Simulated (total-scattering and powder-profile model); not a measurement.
# Cs₂Hg₃I₈: how vibrations blur the distances

Cs₂Hg₃I₈ in the triclinic space group P1, with a = 7.494 Å, b = 7.890 Å, c = 11.792 Å, α = 83.9°, β = 71.5° and γ = 70.8° (computed by DFT). G(r) was computed for neutrons from the same positions with three strengths of thermal motion, and cut at Q = 25 Å⁻¹.

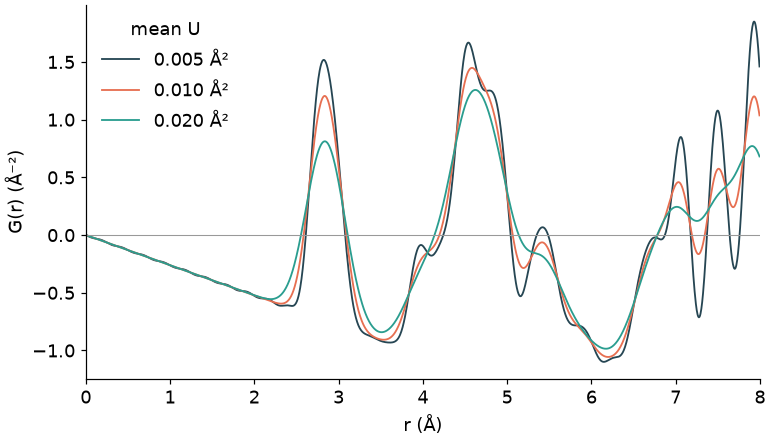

The highest peak shown, at 7.93 Å, sinks from 1.8 to 0.8 Å⁻² as the mean square displacement of the atoms (along one direction) goes from 0.005 to 0.020 Å². A pair's distance spreads by the displacements of both atoms, so its peak has the variance Uᵢ + Uⱼ; the number of pairs, and with it the area, stays. In this model the atoms move independently. Real neighbours move partly together, which keeps the first peaks sharper. The structure is taken as given: this run doesn't tell whether it is the form that the compound takes at room conditions.
